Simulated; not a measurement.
# Optical absorption of Cs₂AgBiBr₆ by LDA, PBE and r²SCAN

Cs₂AgBiBr₆ (space group Fm3̄m, No. 225), with a = 11.232 Å. The same cell was run with LDA, PBE and r²SCAN on 4 × 4 × 4 k-points, for independent particles. The plot shows ε₂.

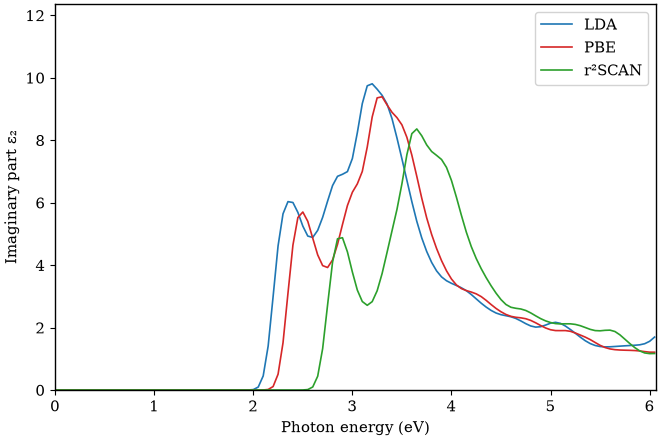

| functional | smallest vertical gap (eV) | ε∞ |
| --- | --- | --- |
| LDA | 2.33 | 5.96 |
| PBE | 2.47 | 5.56 |
| r²SCAN | 2.85 | 4.83 |

r²SCAN opens the widest vertical gap, 2.85 eV, 0.52 eV more than LDA, and has the lowest ε∞. Small bumps can be left over from the k-mesh. Excitons are missing, so measured absorption is stronger near its onset. Local fields are left out. With LDA the smallest gap of all, 1.10 eV on the mesh, is indirect; the weak absorption that sets in there needs phonons and is missing here. These functionals as a rule give too small a gap, while the missing spin–orbit coupling, sizeable for Bi, as a rule widens it.

Unless a measurement is named, the values are calculated.

What the underlying runs cost (SCF and optical response, Cs2AgBiBr6, 10 atoms, k-mesh 4×4×4, dense mesh 4×4×4), all on 4 threads of Intel Xeon Platinum 8488C (Sapphire Rapids), shared host:

| level | cutoff | wall time |
| --- | --- | --- |
| PBE | 420 eV | 44 s |
| LDA | 420 eV | 39 s |
| r2SCAN | 500 eV | 64 s |
